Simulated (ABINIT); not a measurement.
# Band structure of WS₂

Tungstenite (WS₂), trigonal, space group R3m (No. 160), with a = 3.158 Å and c = 18.490 Å. These bands were taken from an LDA calculation by ABINIT (a plane-wave cutoff of 789 eV). Dots are the computed points. Zero is the top of the valence band.

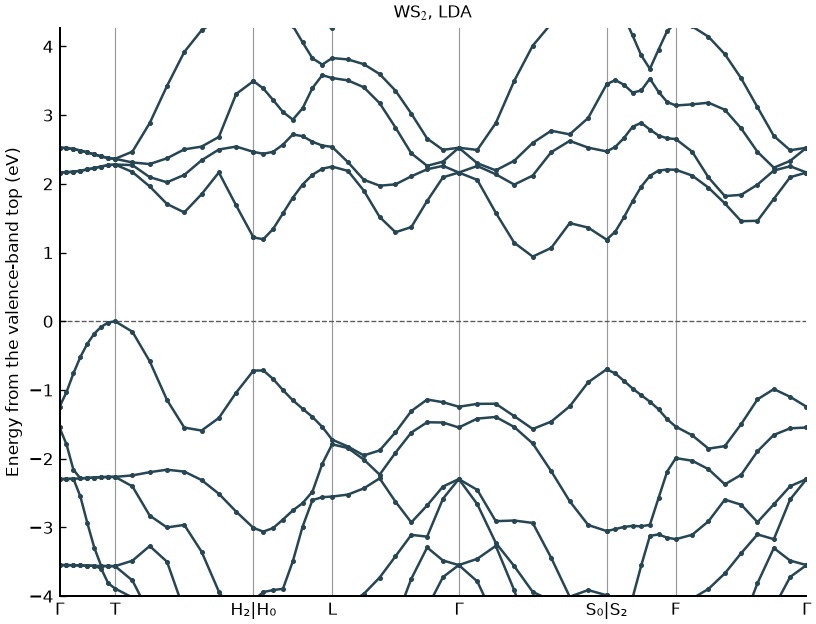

Along this path the valence-band top lies at T and the conduction-band bottom between Γ and S₀ (about 50 % of the way from Γ). The gap between them is 0.94 eV and indirect; the smallest vertical gap is 1.89 eV, at S₀. Gaps from LDA tend to fall short of measured ones, often by a third or more. Spin–orbit coupling is left out; with W in the crystal it would split and shift some of these bands, gaps included.

| point | highest filled (eV) | lowest empty (eV) | difference (eV) |
| --- | --- | --- | --- |
| Γ | −1.24 | 2.16 | 3.41 |
| T | 0.00 | 2.28 | 2.28 |
| H₂ | −0.72 | 1.22 | 1.94 |
| H₀ | −0.72 | 1.22 | 1.94 |
| L | −1.72 | 2.25 | 3.97 |
| S₀ | −0.70 | 1.19 | 1.89 |
| S₂ | −0.70 | 1.19 | 1.89 |
| F | −1.53 | 2.20 | 3.74 |

Measured cost of this study's runs, whether or not they are used above (ABINIT, LDA, WS2, 3 atoms, cutoff 29 Ha), all on 4 MPI ranks of Arm Neoverse V1, shared host:

| run | k-mesh | wall time |
| --- | --- | --- |
| SCF | 8×8×8 | 85 s |
| bands | – | 33 s |

Each time is that of one step. Some steps read the files of earlier runs, which need not all be listed here.
